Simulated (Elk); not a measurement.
# Cost against accuracy in the optics of HfMoC2

How far do the settings move the optical read-outs of HfMoC2?

Program: Elk 11.2.3 (patched build). Level of theory: DFT, PBEsol, all-electron APW+lo, Dirac cores, scalar-relativistic bands, independent-particle optical response without local fields. Results are calculated unless marked as measured.

## (1) The structure

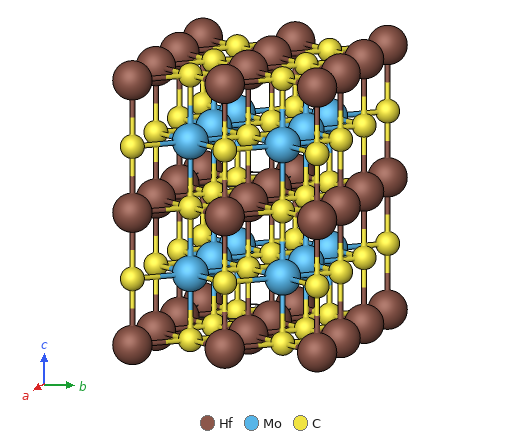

The starting structure, seen slightly off an axis (hafnium brown, molybdenum blue, carbon yellow). 3×2×2 cells are drawn. Some periodic images of atoms are drawn too.

## (2) Ground state

First the ground state: is it a metal or has it a gap?

This step: DFT, PBEsol, all-electron APW+lo, Dirac cores, scalar-relativistic bands, ground state (Elk 11.2.3 (patched build)).

Input file elk.in:

```
tasks
  0
  120

xctype
  22

nempty
  14

lorbcnd
  .true.

rgkmax
  7.0

swidth
  0.0018375

maxscl
  100

epsengy
  1e-05

sppath
  './'

avec
  6.0309154178 0.0000000000 0.0000000000
  0.0000000000 6.0309154178 0.0000000000
  0.0000000000 0.0000000000 8.4757315840

atoms
  3
  'Hf.in'
  1
  0.0000000000 0.0000000000 0.0000000000   0.000 0.000 0.000
  'Mo.in'
  1
  0.5000000000 0.5000000000 0.5000000000   0.000 0.000 0.000
  'C.in'
  2
  0.5000000000 0.5000000000 0.0000000000   0.000 0.000 0.000
  0.0000000000 0.0000000000 0.5000000000   0.000 0.000 0.000

ngridk
  8 8 6

vkloff
  0.5000 0.5000 0.5000
```

Started as:

```
> OMP_NUM_THREADS=2 elk
```

Numbers of over 12 decimals in the logs are rounded to 6 here.

The program printed:

```text
┌─────────────────────────┐
│ Elk code version 11.2.3 │
└─────────────────────────┘

All units are atomic (Hartree, Bohr, etc.)

┌─────────────────────────────────────────────────┐
│ Ground-state run starting from atomic densities │
└─────────────────────────────────────────────────┘

Lattice vectors :
   6.030915418       0.000000000       0.000000000
   0.000000000       6.030915418       0.000000000
   0.000000000       0.000000000       8.475731584

Reciprocal lattice vectors :
   1.041829452       0.000000000       0.000000000
[...]
interstitial                :    5.818993212
 muffin-tins (core leakage)
  species : 1 (Hf)
[...]
species : 2 (Mo)
[...]
species : 3 (C)
   atom 1                    :    4.769257816     (  0.1848665672E-04)
   atom 2                    :    4.722075609     (  0.1834750506E-04)
 total in muffin-tins        :    120.1810068
 total calculated charge     :    125.9991970
 total charge                :    126.0000000
 error                       :   0.8030262969E-03

┌──────────────────────────────┐
│ Self-consistent loop stopped │
└──────────────────────────────┘

Wrote STATE.OUT
[key lines of the parts left out:]
total energy                :     -19216.675494463
```

Wall time 37 s (2 threads of Arm Neoverse V2, shared host); peak memory 0.12 GiB; 70 s of CPU time.

Read-outs, printed or worked out from the files:

- total energy: -19217 Ha
- Fermi energy: 12.40 eV
- DOS at the Fermi level: 2.171 states/eV/cell

There are states at the Fermi level within the smearing, so the occupations stay smeared and the carriers get a Drude term.

## (3) Independent particles

The spectrum is a sum over vertical transitions between filled and empty bands at the fixed density, so many empty bands are needed.

This step: DFT, PBEsol, all-electron APW+lo, Dirac cores, scalar-relativistic bands, independent-particle optical response without local fields (Elk 11.2.3 (patched build)).

Changes to elk.in since step 2:

```diff
@@ -1,4 +1,10 @@
 tasks
-  0
-  120
+  121
+
+optcomp
+  1 1
+  3 3
+
+intraband
+  .true.
 
@@ -17,9 +23,7 @@
 swidth
-  0.0018375
+  0.0110248
 
-maxscl
-  100
-
-epsengy
-  1e-05
+wplot
+  400 100 0
+  0.0 0.55124
```

Started as:

```
> OMP_NUM_THREADS=2 elk
```

The program printed:

```text
┌─────────────────────────────────┐
│ Elk code version 11.2.3 started │
└─────────────────────────────────┘

Info(readinput): the functional depends on the density's gradient
 muffin-tin radial points multiplied by    2.00000
 (not where nrmtscf is given)

┌────────────────────┐
│ Current task : 121 │
└────────────────────┘
Info(checkmt): changed muffin-tin radius of species 1 (Hf) from   2.8000 to   2.5491
Info(checkmt): changed muffin-tin radius of species 2 (Mo) from   2.6000 to   2.5688
Info(checkmt): changed muffin-tin radius of species 3 (C) from   1.8000 to   1.6191

Info(dielectric):
 dielectric tensor written to EPSILON_ij.OUT
 optical conductivity written to SIGMA_ij.OUT
 plasma frequency written to PLASMA_ij.OUT
 for components
  i = 1, j = 1
  i = 3, j = 3

┌──────────────────┐
│ Elk code stopped │
└──────────────────┘
```

The job ended after 7.9 s (2 threads; peak memory 0.03 GiB; 17 s of CPU time).

Numbers from this step:

* Drude plasma energy, first axis: 5.403 eV

The Im ε has structure finer than the step of the table below, so its rows give means over 1 eV, whole bins alone (the curve runs from 0.3 to 15.0 eV). Peaks (eV: height): E ∥ x 4.2: 12.5; E ∥ z 3.4: 14.2, 8.1: 8.60, 11.7: 5.86.

Sum at mesh points, not converged in k. The Im ε by photon energy; means over each step:

```csv
photon energy (eV),E ∥ x,E ∥ z
1,27.8,29.9
2,17.4,10.1
3,11.1,13.2
4,11.1,13.6
5,10.9,10.7
6,9.16,7.10
7,7.63,6.28
8,6.65,7.72
9,5.36,4.96
10,4.15,3.38
11,3.83,3.98
12,3.71,4.88
13,2.96,2.75
14,2.25,2.05
```

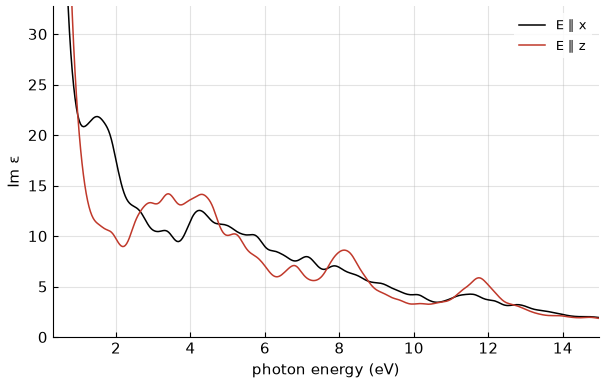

Im ε against photon energy.

## (4) One more variant

In this try the input is made faulty on purpose, to show what that does.

Changes to elk.in since step 3:

```diff
@@ -4,4 +4,3 @@
 optcomp
-  1 1
-  3 3
+  1 4
```

Started as:

```
> OMP_NUM_THREADS=2 elk
```

The program printed:

```text
┌─────────────────────────────────┐
│ Elk code version 11.2.3 started │
└─────────────────────────────────┘

Error(readinput): invalid optcomp : 1 4 1
```

The job ended after 0.01 s (2 threads; peak memory 0.04 GiB).

The run ended with an error.

The program's message: “Error(readinput): invalid optcomp : 1 4 1”

The fault put into the input: a tensor index that doesn't exist.

The cure is to go back to the base run's input.

## (5) Ground state for the next step

The same ground state, with the settings of the next step.

This step: DFT, PBEsol, all-electron APW+lo, Dirac cores, scalar-relativistic bands, ground state (Elk 11.2.3 (patched build)).

Changes to elk.in since step 4:

```diff
@@ -1,9 +1,4 @@
 tasks
-  121
-
-optcomp
-  1 4
-
-intraband
-  .true.
+  1
+  120
 
@@ -13,3 +8,3 @@
 nempty
-  14
+  24
 
@@ -22,7 +17,9 @@
 swidth
-  0.0110248
+  0.0018375
 
-wplot
-  400 100 0
-  0.0 0.55124
+maxscl
+  100
+
+epsengy
+  1e-05
```

Started as:

```
> OMP_NUM_THREADS=2 elk
```

The program printed:

```text
 -429.69434714004
 correlation                 :     -7.852661
 electron entropic           :    -0.62829863624268E-03
 total energy                :     -19216.675493680

Density of states at Fermi energy :    59.06698816
 (states/Hartree/unit cell)

Estimated indirect band gap :   0.1745694770E-02
 from k-point 13 to k-point 12
Estimated direct band gap   :   0.5799522377E-02
 at k-point 13

Charges :
 core                        :    78.00000000
 valence                     :    48.00000000
[...]
interstitial                :    5.818993198
 muffin-tins (core leakage)
  species : 1 (Hf)
[...]
species : 2 (Mo)
[...]
species : 3 (C)
   atom 1                    :    4.769257813     (  0.1848665629E-04)
   atom 2                    :    4.722075625     (  0.1834750496E-04)
 total in muffin-tins        :    120.1810068
 total calculated charge     :    125.9991970
 total charge                :    126.0000000
 error                       :   0.8030263180E-03

┌──────────────────────────────┐
│ Self-consistent loop stopped │
└──────────────────────────────┘

Wrote STATE.OUT
[key lines of the parts left out:]
total energy                :     -19216.675493675
```

Wall time 11 s (2 threads); peak memory 0.15 GiB.

## (6) More empty states

Transitions reach only as high as the empty bands summed, and the bands left out also lower the static response.

This step: DFT, PBEsol, all-electron APW+lo, Dirac cores, scalar-relativistic bands, independent-particle optical response without local fields (Elk 11.2.3 (patched build)).

Changes to elk.in since step 5:

```diff
@@ -1,4 +1,10 @@
 tasks
-  1
-  120
+  121
+
+optcomp
+  1 1
+  3 3
+
+intraband
+  .true.
 
@@ -17,9 +23,7 @@
 swidth
-  0.0018375
+  0.0110248
 
-maxscl
-  100
-
-epsengy
-  1e-05
+wplot
+  400 100 0
+  0.0 1.46997
```

Started as:

```
> OMP_NUM_THREADS=2 elk
```

The program printed:

```text
┌─────────────────────────────────┐
│ Elk code version 11.2.3 started │
└─────────────────────────────────┘

Info(readinput): the functional depends on the density's gradient
 muffin-tin radial points multiplied by    2.00000
 (not where nrmtscf is given)

┌────────────────────┐
│ Current task : 121 │
└────────────────────┘
Info(checkmt): changed muffin-tin radius of species 1 (Hf) from   2.8000 to   2.5491
Info(checkmt): changed muffin-tin radius of species 2 (Mo) from   2.6000 to   2.5688
Info(checkmt): changed muffin-tin radius of species 3 (C) from   1.8000 to   1.6191

Info(dielectric):
 dielectric tensor written to EPSILON_ij.OUT
 optical conductivity written to SIGMA_ij.OUT
 plasma frequency written to PLASMA_ij.OUT
 for components
  i = 1, j = 1
  i = 3, j = 3

┌──────────────────┐
│ Elk code stopped │
└──────────────────┘
```

It took 16 s on 2 threads; peak memory 0.04 GiB; 34 s of CPU time.

The runs together, line E ∥ x. Im ε, E ∥ x against photon energy; read off at these points:

```csv
photon energy (eV),base run,more empty states
1.0,21.6,21.7
2.0,17.5,17.5
3.0,10.6,10.6
4.0,11.5,11.5
4.2,12.5,12.5
5.0,11.0,11.0
6.0,8.95,8.95
7.0,7.81,7.81
8.0,6.89,6.88
9.0,5.37,5.37
10.0,4.19,4.19
11.0,3.82,3.82
12.0,3.68,3.68
13.0,3.04,3.04
14.0,2.23,2.23
```

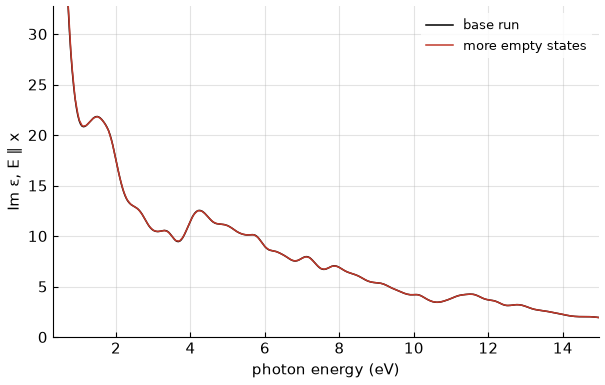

Im ε, E ∥ x against photon energy.

The Drude plasma energy along the first axis stays at 5.40 eV, in 61 % of the base run's time with the bands' step included (this step alone took 16 s, against 7.9 s). Some of the saving comes from restarting its ground state from the converged density.

## (7) Results

```yaml
drude_plasma_energy_first_axis: 5.40 eV
```

The Drude plasma energy along the first axis changes by under 1 % in “more empty states”. Along x the bare Drude plasma energy is 5.4 eV; Re ε first rises through zero at 1.11 eV, far lower, because interband transitions screen the carriers. Im ε is 21 there, so the loss peak at that energy is weak. The carriers' damping of 0.3 eV is typed, not computed; at 0.8 eV the carriers give 55 % of Im ε along the first axis; the rest comes from the sum over bands, which at low energy also holds close bands and the noise of the mesh. Spin-orbit coupling is left out although heavy atoms are present. In the base run the sum runs over mesh points 0.25 Å⁻¹ apart with no interpolation, so peaks are partly noise of the mesh, and the Drude plasma energy, a sum over the Fermi surface, isn't converged. Besides steps told in other documents, this task had 1 run with a known fault of program or setting; those not told in a step above aren't shown.

[Machine, clock and banner lines and Python warnings are left out of the logs.]

[Logs are printed without paths, hosts, clocks, repeated set-up lines and the standing remarks that a program may print on its own settings, such as how far it seeks lower states.]

[Hosts, paths, dates, database ids (printed as entryN), source tags and the programs' standing remarks are cut or masked in the printed files.]
